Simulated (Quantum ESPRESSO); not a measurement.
# GaP (F-43m): converging a phonon run, part 6 of 7

Which settings are enough for the phonons of GaP (F-43m)?

Quantum ESPRESSO 7.5; DFT LDA, scalar-relativistic, plane waves, PseudoDojo norm-conserving pseudopotentials.

So far. Step 33 (The series together: k divisions): The optical modes lie up to 16.4 cm⁻¹ from the reference run of the series, and 0.00 cm⁻¹ in the run next to it. These are the frequencies of ph.x before the sum rule. Step 39 (Zone-centre response, ecutrho 640 Ry): The highest optical mode without the LO-TO term lies at 365.2 cm⁻¹. The relaxed cell has a = 5.387 Å (conventional setting).

## (41) Zone-centre response, ecutrho 800 Ry

It starts from a fresh copy of the ground state of step 40.

Contents of ph.in:

```
phonons
&inputph
   prefix = 'x'
   outdir = './tmp'
   fildyn = 's.dyn'
   tr2_ph = 1.0d-18
   epsil = .true.
/
0.000000000000 0.000000000000 0.000000000000
```

Launch:

```
$ OMP_NUM_THREADS=1 mpirun -n 8 ph.x -nk 8 -in ph.in > ph.out
```

The program printed:

```text
[banners, grids, parts of the stress and lines that vanish by symmetry left out]
[banner, memory and clock lines left out]
Program PHONON v.7.5

[...]
Exchange-correlation= PW
                           (   1   4   0   0   0   0   0)
[...]
kinetic-energy cut-off    =      80.0000  Ry
     charge density cut-off    =     800.0000  Ry
     convergence threshold     =      1.0E-18
[...]
Exchange-correlation= PW
                           (   1   4   0   0   0   0   0)
[...]
q = (   0.0000000   0.0000000   0.0000000 )
     25 Sym.Ops. (with q -> -q+G )
     G cutoff = 2100.2735  ( 101189 G-vectors)     FFT grid: ( 72, 72, 72)
     G cutoff =  840.1094  (  25605 G-vectors)  smooth grid: ( 45, 45, 45)
     number of k points=    72
[...]
Mode symmetry, T_d (-43m)  point group:
[...]
Dielectric constant
[...]
End of electric fields calculation
          Dielectric constant in cartesian axis
[...]
Ey  (        0.00000        2.04569        0.00000 )
      Ez  (        0.00000        0.00000        2.04569 )
           atom    2  P     Mean Z*:       -2.05630
      Ex  (       -2.05630        0.00000        0.00000 )
      Ey  (        0.00000       -2.05630        0.00000 )
      Ez  (        0.00000        0.00000       -2.05630 )
          Effective charges Sum: Mean:       -0.01061
[...]
Effective charges (d Force / dE) in cartesian axis with asr applied:
           atom    1  Ga    Mean Z*:        2.05099
[...]
atom    2  P     Mean Z*:       -2.05099
[...]
q = (    0.000000000   0.000000000   0.000000000 )
[...]
freq (    1) =      -0.042968 [THz] =      -1.433266 [cm-1]
     freq (    2) =      -0.042968 [THz] =      -1.433266 [cm-1]
     freq (    3) =      -0.042968 [THz] =      -1.433266 [cm-1]
     freq (    4) =      10.947407 [THz] =     365.166177 [cm-1]
     freq (    5) =      10.947407 [THz] =     365.166177 [cm-1]
     freq (    6) =      10.947407 [THz] =     365.166177 [cm-1]
[...]
Mode symmetry, T_d (-43m)  point group:
     freq (   1-   3) =         -1.4  [cm-1]   --> T_2  G_15 P_4   I+R
     freq (   4-   6) =        365.2  [cm-1]   --> T_2  G_15 P_4   I+R
```

It took 4.4 min on 8 MPI ranks of Intel Xeon at 2.70GHz, shared host; 35 min of CPU time.

The highest optical mode without the LO-TO term lies at 365.2 cm⁻¹, +0.0 from the run before.

## (42) Self-consistent run for the response, ecutrho 960 Ry

Contents of scf.in:

```
&control
   calculation = 'scf'
   prefix = 'x'
   outdir = './tmp'
   pseudo_dir = './pseudo'
   tprnfor = .true.
   tstress = .true.
/
&system
   ibrav = 2
   celldm(1) = 10.18058646
   nat = 2
   ntyp = 2
   ecutwfc = 80.0
   ecutrho = 960.0
   occupations = 'fixed'
   nbnd = 11
/
&electrons
   conv_thr = 1.0d-12
   mixing_beta = 0.7
   electron_maxstep = 100
/
ATOMIC_SPECIES
 Ga     69.7230  Ga.upf
 P      30.9738  P.upf
ATOMIC_POSITIONS crystal
 Ga     0.000000000   0.000000000   0.000000000
 P      0.250000000   0.250000000   0.250000000
K_POINTS automatic
 12 12 12 0 0 0
```

Launch:

```
$ OMP_NUM_THREADS=1 mpirun -n 8 pw.x -nk 8 -in scf.in > scf.out
```

The program printed:

```text
[banners, grids, parts of the stress and lines that vanish by symmetry left out]
[banner, memory and clock lines left out]
Program PWSCF v.7.5

[...]
kinetic-energy cutoff     =      80.0000  Ry
     charge density cutoff     =     960.0000  Ry
     scf convergence threshold =      1.0E-12
[...]
Exchange-correlation= SLA  PW   NOGX NOGC
                           (   1   4   0   0   0   0   0)
[...]
24 Sym. Ops. (no inversion) found
[...]
number of k points=    72
[...]
End of self-consistent calculation
[...]
highest occupied, lowest unoccupied level (ev):     7.8245    9.2173
!    total energy              =    -166.69887523 Ry
[...]
convergence has been achieved in   9 iterations
[...]
atom    1 type  1   force =     0.00000000    0.00000000    0.00000000
     atom    2 type  2   force =    -0.00000000    0.00000000    0.00000000
     Total force =     0.000000     Total SCF correction =     0.000000
[...]
total   stress  (Ry/bohr**3)                   (kbar)     P=       -0.19
[...]
XML data file, charge density, pseudopotentials, collected wavefunctions
```

The job ended after 19 s (8 MPI ranks).

## (43) Zone-centre response, ecutrho 960 Ry

It starts from a fresh copy of the ground state of step 42.

ph.in is that of step 41.

Launch:

```
$ OMP_NUM_THREADS=1 mpirun -n 8 ph.x -nk 8 -in ph.in > ph.out
```

The program printed:

```text
[banners, grids, parts of the stress and lines that vanish by symmetry left out]
[banner, memory and clock lines left out]
Program PHONON v.7.5

[...]
Exchange-correlation= PW
                           (   1   4   0   0   0   0   0)
[...]
kinetic-energy cut-off    =      80.0000  Ry
     charge density cut-off    =     960.0000  Ry
     convergence threshold     =      1.0E-18
[...]
Exchange-correlation= PW
                           (   1   4   0   0   0   0   0)
[...]
q = (   0.0000000   0.0000000   0.0000000 )
     25 Sym.Ops. (with q -> -q+G )
     G cutoff = 2520.3281  ( 132771 G-vectors)     FFT grid: ( 72, 72, 72)
     G cutoff =  840.1094  (  25605 G-vectors)  smooth grid: ( 45, 45, 45)
     number of k points=    72
[...]
Mode symmetry, T_d (-43m)  point group:
[...]
Dielectric constant
[...]
End of electric fields calculation
          Dielectric constant in cartesian axis
[...]
Ey  (        0.00000        2.04569        0.00000 )
      Ez  (        0.00000        0.00000        2.04569 )
           atom    2  P     Mean Z*:       -2.05630
      Ex  (       -2.05630       -0.00000        0.00000 )
      Ey  (       -0.00000       -2.05630        0.00000 )
      Ez  (        0.00000        0.00000       -2.05630 )
          Effective charges Sum: Mean:       -0.01061
[...]
Effective charges (d Force / dE) in cartesian axis with asr applied:
           atom    1  Ga    Mean Z*:        2.05099
[...]
atom    2  P     Mean Z*:       -2.05099
[...]
q = (    0.000000000   0.000000000   0.000000000 )
[...]
freq (    1) =      -0.042972 [THz] =      -1.433399 [cm-1]
     freq (    2) =      -0.042972 [THz] =      -1.433399 [cm-1]
     freq (    3) =      -0.042972 [THz] =      -1.433399 [cm-1]
     freq (    4) =      10.947407 [THz] =     365.166177 [cm-1]
     freq (    5) =      10.947407 [THz] =     365.166177 [cm-1]
     freq (    6) =      10.947407 [THz] =     365.166177 [cm-1]
[...]
Mode symmetry, T_d (-43m)  point group:
     freq (   1-   3) =         -1.4  [cm-1]   --> T_2  G_15 P_4   I+R
     freq (   4-   6) =        365.2  [cm-1]   --> T_2  G_15 P_4   I+R
```

The job ended after 5 min (8 MPI ranks).

The highest optical mode without the LO-TO term lies at 365.2 cm⁻¹, +0.0 from the run before.

## (44) The series together: ecutrho/ecutwfc

No sum rule. Series, by row:

```
ecutrho/ecutwfc  mode 1 (cm⁻¹)  mode 2 (cm⁻¹)  mode 3 (cm⁻¹)  mode 4 (cm⁻¹)  mode 5 (cm⁻¹)  mode 6 (cm⁻¹)  mean ε∞  pressure (GPa)  CPU time (s)
              8           -2.3           -2.3           -2.3          365.2          365.2          365.2    10.79           -0.02          1945
             10          -1.43          -1.43          -1.43          365.2          365.2          365.2    10.79           -0.02          2176
             12          -1.43          -1.43          -1.43          365.2          365.2          365.2    10.79           -0.02          2522
```

Shifts of the modes along the series. Table of frequency less that of the tightest run, optical mode 1 by ecutrho/ecutwfc:

```
ecutrho/ecutwfc  frequency less that of the tightest run, optical mode 1 (cm⁻¹)
           8.00                                                           -0.01
          10.00                                                               0
          12.00                                                               0
```

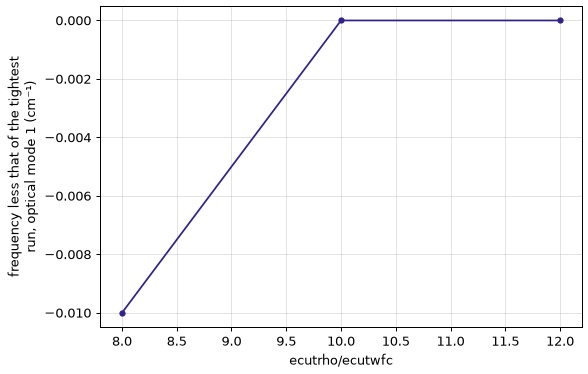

Frequency less that of the tightest run, optical mode 1, plotted against ecutrho/ecutwfc.

The optical modes lie up to 0.0 cm⁻¹ from the reference run of the series, and 0.00 cm⁻¹ in the run next to it. These are the frequencies of ph.x before the sum rule.

## (45) Self-consistent run for the response, conv_thr 0.0001 Ry

scf.in, as its differences from that of step 42:

```diff
@@ -14,3 +14,2 @@
    ecutwfc = 80.0
-   ecutrho = 960.0
    occupations = 'fixed'
@@ -19,3 +18,3 @@
 &electrons
-   conv_thr = 1.0d-12
+   conv_thr = 1.0d-04
    mixing_beta = 0.7
```

Launch:

```
$ OMP_NUM_THREADS=1 mpirun -n 8 pw.x -nk 8 -in scf.in > scf.out
```

The program printed:

```text
[banners, grids, parts of the stress and lines that vanish by symmetry left out]
[banner, memory and clock lines left out]
Program PWSCF v.7.5

[...]
kinetic-energy cutoff     =      80.0000  Ry
     charge density cutoff     =     320.0000  Ry
     scf convergence threshold =      1.0E-04
[...]
Exchange-correlation= SLA  PW   NOGX NOGC
                           (   1   4   0   0   0   0   0)
[...]
24 Sym. Ops. (no inversion) found
[...]
number of k points=    72
[...]
End of self-consistent calculation
[...]
highest occupied, lowest unoccupied level (ev):     7.8160    9.2174
!    total energy              =    -166.69886259 Ry
[...]
convergence has been achieved in   4 iterations
[...]
atom    1 type  1   force =     0.00000000    0.00000000    0.00000000
     atom    2 type  2   force =     0.00000000    0.00000000    0.00000000
     Total force =     0.000000     Total SCF correction =     0.000000
[...]
total   stress  (Ry/bohr**3)                   (kbar)     P=       -1.08
[...]
XML data file, charge density, pseudopotentials, collected wavefunctions
```

It took 5.6 s on 8 MPI ranks; 43 s of CPU time.

## (46) Zone-centre response, conv_thr 0.0001 Ry

A loose ground state leaves noise in the wavefunctions that the response inherits.

It starts from a fresh copy of the ground state of step 45.

ph.in is that of step 43.

Launch:

```
$ OMP_NUM_THREADS=1 mpirun -n 8 ph.x -nk 8 -in ph.in > ph.out
```

The program printed:

```text
[banners, grids, parts of the stress and lines that vanish by symmetry left out]
[banner, memory and clock lines left out]
Program PHONON v.7.5

[...]
Exchange-correlation= PW
                           (   1   4   0   0   0   0   0)
[...]
kinetic-energy cut-off    =      80.0000  Ry
     charge density cut-off    =     320.0000  Ry
     convergence threshold     =      1.0E-18
[...]
Exchange-correlation= PW
                           (   1   4   0   0   0   0   0)
[...]
q = (   0.0000000   0.0000000   0.0000000 )
     25 Sym.Ops. (with q -> -q+G )
     G cutoff =  840.1094  (  25605 G-vectors)     FFT grid: ( 45, 45, 45)
     number of k points=    72
[...]
Mode symmetry, T_d (-43m)  point group:
[...]
Dielectric constant
[...]
End of electric fields calculation
          Dielectric constant in cartesian axis
          (      10.741254054       0.000000000       0.000000000 )
          (       0.000000000      10.741254054      -0.000000000 )
          (       0.000000000       0.000000000      10.741254054 )
          Effective charges (d Force / dE) in cartesian axis without acoustic sum rule applied (asr)
           atom    1  Ga    Mean Z*:        2.04921
      Ex  (        2.04921        0.00000        0.00000 )
      Ey  (        0.00000        2.04921       -0.00000 )
      Ez  (        0.00000       -0.00000        2.04921 )
           atom    2  P     Mean Z*:       -2.04929
      Ex  (       -2.04929       -0.00000       -0.00000 )
      Ey  (       -0.00000       -2.04929        0.00000 )
      Ez  (       -0.00000        0.00000       -2.04929 )
          Effective charges Sum: Mean:       -0.00008
[...]
Effective charges (d Force / dE) in cartesian axis with asr applied:
           atom    1  Ga    Mean Z*:        2.04925
[...]
atom    2  P     Mean Z*:       -2.04925
[...]
Representation #   1 modes #   1   2   3
[...]
[... iterations left out ...]
      iter #   7   av.it.:  17.1
      thresh= 1.327E-09 alpha_mix =  0.700 |ddv_scf|^2 =  4.312E-18
```

Wall time 2.3 min (8 MPI ranks).

The run was cut off at its time limit.

## (47) Ground state, conv_thr 1e-06 Ry

scf.in, as its differences from that of step 45:

```diff
@@ -18,3 +18,3 @@
 &electrons
-   conv_thr = 1.0d-04
+   conv_thr = 1.0d-06
    mixing_beta = 0.7
```

Launch:

```
$ OMP_NUM_THREADS=1 mpirun -n 8 pw.x -nk 8 -in scf.in > scf.out
```

The program printed:

```text
[banners, grids, parts of the stress and lines that vanish by symmetry left out]
[banner, memory and clock lines left out]
Program PWSCF v.7.5

[...]
kinetic-energy cutoff     =      80.0000  Ry
     charge density cutoff     =     320.0000  Ry
     scf convergence threshold =      1.0E-06
[...]
Exchange-correlation= SLA  PW   NOGX NOGC
                           (   1   4   0   0   0   0   0)
[...]
24 Sym. Ops. (no inversion) found
[...]
number of k points=    72
[...]
End of self-consistent calculation
[...]
highest occupied, lowest unoccupied level (ev):     7.8255    9.2171
!    total energy              =    -166.69887502 Ry
[...]
convergence has been achieved in   5 iterations
[...]
atom    1 type  1   force =     0.00000000    0.00000000   -0.00000000
     atom    2 type  2   force =     0.00000000    0.00000000    0.00000000
     Total force =     0.000000     Total SCF correction =     0.000000
[...]
total   stress  (Ry/bohr**3)                   (kbar)     P=       -0.46
[...]
XML data file, charge density, pseudopotentials, collected wavefunctions
```

Elapsed: 8.7 s, on 8 MPI ranks; 67 s of CPU time.

## (48) Linear response at Γ, conv_thr 1e-06 Ry

It starts from a fresh copy of the ground state of step 47.

ph.in is that of step 46.

Launch:

```
$ OMP_NUM_THREADS=1 mpirun -n 8 ph.x -nk 8 -in ph.in > ph.out
```

The program printed:

```text
[banners, grids, parts of the stress and lines that vanish by symmetry left out]
[banner, memory and clock lines left out]
Program PHONON v.7.5

[...]
Exchange-correlation= PW
                           (   1   4   0   0   0   0   0)
[...]
kinetic-energy cut-off    =      80.0000  Ry
     charge density cut-off    =     320.0000  Ry
     convergence threshold     =      1.0E-18
[...]
Exchange-correlation= PW
                           (   1   4   0   0   0   0   0)
[...]
q = (   0.0000000   0.0000000   0.0000000 )
     25 Sym.Ops. (with q -> -q+G )
     G cutoff =  840.1094  (  25605 G-vectors)     FFT grid: ( 45, 45, 45)
     number of k points=    72
[...]
Mode symmetry, T_d (-43m)  point group:
[...]
Dielectric constant
[...]
End of electric fields calculation
          Dielectric constant in cartesian axis
          (      10.795670191       0.000000000       0.000000000 )
          (       0.000000000      10.795670191      -0.000000000 )
          (       0.000000000      -0.000000000      10.795670191 )
          Effective charges (d Force / dE) in cartesian axis without acoustic sum rule applied (asr)
           atom    1  Ga    Mean Z*:        2.04603
      Ex  (        2.04603       -0.00000        0.00000 )
      Ey  (       -0.00000        2.04603       -0.00000 )
      Ez  (       -0.00000       -0.00000        2.04603 )
           atom    2  P     Mean Z*:       -2.05770
      Ex  (       -2.05770       -0.00000        0.00000 )
      Ey  (       -0.00000       -2.05770       -0.00000 )
      Ez  (       -0.00000       -0.00000       -2.05770 )
          Effective charges Sum: Mean:       -0.01167
[...]
Effective charges (d Force / dE) in cartesian axis with asr applied:
           atom    1  Ga    Mean Z*:        2.05187
[...]
atom    2  P     Mean Z*:       -2.05187
[...]
Representation #   1 modes #   1   2   3
[...]
[... iterations left out ...]
      iter #   6   av.it.:  17.0
      thresh= 1.564E-08 alpha_mix =  0.700 |ddv_scf|^2 =  1.755E-16
```

Run time: 2.6 min. Hardware: 8 MPI ranks.

The run was cut off at its time limit.

## (49) Ground state, conv_thr 1e-08 Ry

scf.in, as its differences from that of step 47:

```diff
@@ -18,3 +18,3 @@
 &electrons
-   conv_thr = 1.0d-06
+   conv_thr = 1.0d-08
    mixing_beta = 0.7
```

Launch:

```
$ OMP_NUM_THREADS=1 mpirun -n 8 pw.x -nk 8 -in scf.in > scf.out
```

The program printed:

```text
[banners, grids, parts of the stress and lines that vanish by symmetry left out]
[banner, memory and clock lines left out]
Program PWSCF v.7.5

[...]
kinetic-energy cutoff     =      80.0000  Ry
     charge density cutoff     =     320.0000  Ry
     scf convergence threshold =      1.0E-08
[...]
Exchange-correlation= SLA  PW   NOGX NOGC
                           (   1   4   0   0   0   0   0)
[...]
24 Sym. Ops. (no inversion) found
[...]
number of k points=    72
[...]
End of self-consistent calculation
[...]
highest occupied, lowest unoccupied level (ev):     7.8244    9.2173
!    total energy              =    -166.69887523 Ry
[...]
convergence has been achieved in   7 iterations
[...]
atom    1 type  1   force =     0.00000000    0.00000000    0.00000000
     atom    2 type  2   force =    -0.00000000   -0.00000000   -0.00000000
     Total force =     0.000000     Total SCF correction =     0.000000
[...]
total   stress  (Ry/bohr**3)                   (kbar)     P=       -0.18
[...]
XML data file, charge density, pseudopotentials, collected wavefunctions
```

The job ended after 11 s (8 MPI ranks; 89 s of CPU time).

## (50) Zone-centre response, conv_thr 1e-08 Ry

It starts from a fresh copy of the ground state of step 49.

ph.in is that of step 48.

Launch:

```
$ OMP_NUM_THREADS=1 mpirun -n 8 ph.x -nk 8 -in ph.in > ph.out
```

The program printed:

```text
[banners, grids, parts of the stress and lines that vanish by symmetry left out]
[banner, memory and clock lines left out]
Program PHONON v.7.5

[...]
Exchange-correlation= PW
                           (   1   4   0   0   0   0   0)
[...]
kinetic-energy cut-off    =      80.0000  Ry
     charge density cut-off    =     320.0000  Ry
     convergence threshold     =      1.0E-18
[...]
Exchange-correlation= PW
                           (   1   4   0   0   0   0   0)
[...]
q = (   0.0000000   0.0000000   0.0000000 )
     25 Sym.Ops. (with q -> -q+G )
     G cutoff =  840.1094  (  25605 G-vectors)     FFT grid: ( 45, 45, 45)
     number of k points=    72
[...]
Mode symmetry, T_d (-43m)  point group:
[...]
Dielectric constant
[...]
End of electric fields calculation
          Dielectric constant in cartesian axis
          (      10.789798848      -0.000000000       0.000000000 )
          (       0.000000000      10.789798848      -0.000000000 )
          (       0.000000000      -0.000000000      10.789798848 )
          Effective charges (d Force / dE) in cartesian axis without acoustic sum rule applied (asr)
           atom    1  Ga    Mean Z*:        2.04568
      Ex  (        2.04568        0.00000       -0.00000 )
      Ey  (       -0.00000        2.04568        0.00000 )
      Ez  (        0.00000        0.00000        2.04568 )
           atom    2  P     Mean Z*:       -2.05621
      Ex  (       -2.05621        0.00000        0.00000 )
      Ey  (        0.00000       -2.05621        0.00000 )
      Ez  (        0.00000        0.00000       -2.05621 )
          Effective charges Sum: Mean:       -0.01053
[...]
Effective charges (d Force / dE) in cartesian axis with asr applied:
           atom    1  Ga    Mean Z*:        2.05095
[...]
atom    2  P     Mean Z*:       -2.05095
[...]
Representation #   1 modes #   1   2   3
[...]
[... iterations left out ...]
      iter #   7   av.it.:  17.1
      thresh= 1.325E-09 alpha_mix =  0.700 |ddv_scf|^2 =  4.321E-18
```

Run time: 3 min. Hardware: 8 MPI ranks.

The run was cut off at its time limit.

## (51) Ground state, conv_thr 1e-10 Ry

scf.in, as its differences from that of step 49:

```diff
@@ -18,3 +18,3 @@
 &electrons
-   conv_thr = 1.0d-08
+   conv_thr = 1.0d-10
    mixing_beta = 0.7
```

Launch:

```
$ OMP_NUM_THREADS=1 mpirun -n 8 pw.x -nk 8 -in scf.in > scf.out
```

The program printed:

```text
[banners, grids, parts of the stress and lines that vanish by symmetry left out]
[banner, memory and clock lines left out]
Program PWSCF v.7.5

[...]
kinetic-energy cutoff     =      80.0000  Ry
     charge density cutoff     =     320.0000  Ry
     scf convergence threshold =      1.0E-10
[...]
Exchange-correlation= SLA  PW   NOGX NOGC
                           (   1   4   0   0   0   0   0)
[...]
24 Sym. Ops. (no inversion) found
[...]
number of k points=    72
[...]
End of self-consistent calculation
[...]
highest occupied, lowest unoccupied level (ev):     7.8245    9.2173
!    total energy              =    -166.69887523 Ry
[...]
convergence has been achieved in   9 iterations
[...]
atom    1 type  1   force =     0.00000000    0.00000000    0.00000000
     atom    2 type  2   force =     0.00000000    0.00000000    0.00000000
     Total force =     0.000000     Total SCF correction =     0.000000
[...]
total   stress  (Ry/bohr**3)                   (kbar)     P=       -0.19
[...]
XML data file, charge density, pseudopotentials, collected wavefunctions
```

The job ended after 9.4 s (8 MPI ranks).

(Continued in part 7 of 7.)

[Host names and launcher messages were left out of these logs when they were recorded.]

[Logs are printed without paths, hosts, clocks, repeated set-up lines and the standing remarks that a program may print on its own settings, such as how far it seeks lower states.]

[Hosts, paths, dates, database ids (printed as entryN), source tags and the programs' standing remarks are cut or masked in the printed files.]
